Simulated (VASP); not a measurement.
# HoBi: density of states by spin

HoBi (space group Fm3̄m, No. 225), with a = 6.261 Å. Calculated in VASP with the r²SCAN+U functional (9 × 9 × 9 k-points). An effective U acts on Ho f (7 eV). Moments: Ho 4.0 μB, on a single atom of the cell; whether another order lies lower isn't shown here. The curves are smoothed (Gaussian, σ = 0.1 eV). Projections count the spheres around the atoms. Bands go on below the plot.

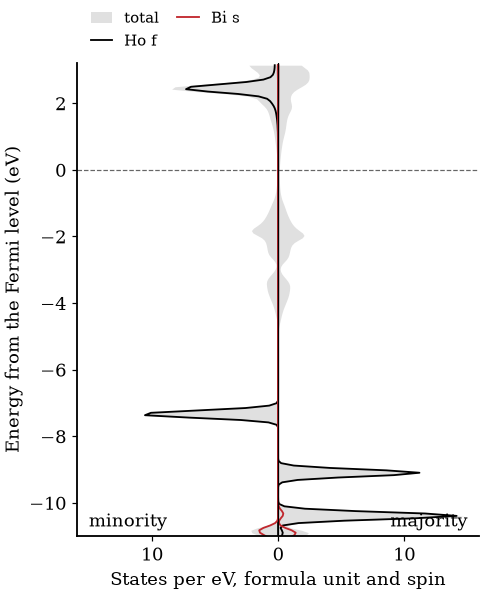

Filled majority states outnumber filled minority ones by 4.01 per formula unit: that is the net spin moment in μB. At the Fermi level the two spins have 0.088 (majority) and 0.050 (minority) states per eV and formula unit. Majority states prevail there. r²SCAN tends to exaggerate moments in metals, and gives one to some in which none is measured.

Spin–orbit coupling is left out. It splits the 6p states of Bi by over 1 eV, so the real states there look different.

Run time: 6.5 min on 2 MPI ranks of AMD EPYC 9R45 (Zen 5), shared host (VASP, SCF and DOS, r2SCAN+U+rVV10, spin-polarised, HoBi, 2 atoms, k-mesh 9×9×9, cutoff 450 eV).
